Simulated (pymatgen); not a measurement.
# Two forms of Al₂Se₃O₁₂ told apart by their powder lines

Al₂Se₃O₁₂ is shown here in two structures: trigonal R3̄ with a = 8.313 Å and c = 22.223 Å, and orthorhombic Pbcn with a = 12.203 Å, b = 8.710 Å and c = 8.782 Å; both cells were computed by DFT. Both X-ray powder patterns were calculated from the crystal structure from 2° to 35° for Cu Kα₁ radiation (1.5406 Å) (kinematic theory, neutral, spherical atoms, B factors of 0.6 to 0.8 Å²). Lines under 1 % of the strongest are left out.

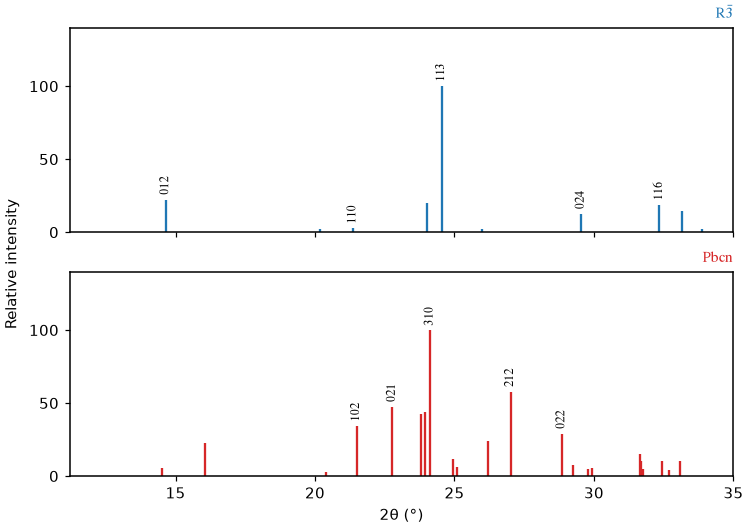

A line at 27.01° (58 %) points to Pbcn: R3̄ has none within 0.6° of it. The R3̄ form takes 13.0 Å³ an atom, the Pbcn form 13.7 Å³. The simulation doesn't tell which of the two is stable.

Run times and hardware (pymatgen, X-ray powder pattern, Al2Se3O12): 2 runs, 1.1 s each, on 1 thread of Arm Neoverse V2, shared host.
